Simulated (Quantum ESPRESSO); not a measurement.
# Which axis? Three views of NiS

NiS (space group P6₃/mmc, No. 194); a = 3.378 Å and c = 5.054 Å. Cell and atoms were relaxed with PBEsol with D3(BJ) dispersion in Quantum ESPRESSO.

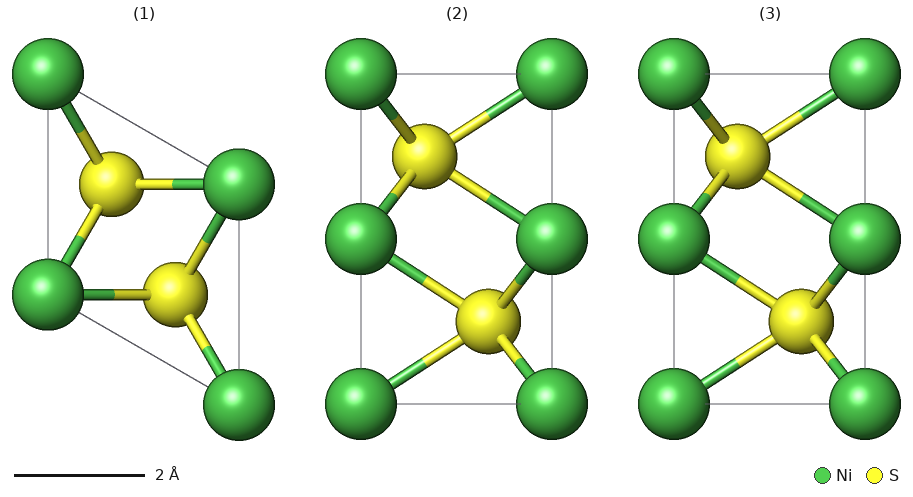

## Exercises

1. Which panel looks down c?

## Answers

1. Panel (1). Down c the outline of a hexagonal cell is a rhombus with angles of 60° and 120°, 3.38 Å on a side. The other two show rectangles of 2.93 by 5.05 Å, since a and b make an angle of 120° and so one of them is seen foreshortened.

Atoms that lie behind one another merge in such a view: the 14 balls drawn show at 8 places down a, 8 places down b and 6 places down c.

Measured cost: 7.1 min on 8 MPI ranks of Arm Neoverse V1, shared host (Quantum ESPRESSO's pw.x, cell relaxation, PBEsol+D3(BJ), spin-polarised, NiS, 4 atoms, k-mesh 12×12×6, cutoff 612.3 eV).

[This study's Quantum ESPRESSO runs used version 7.5.]
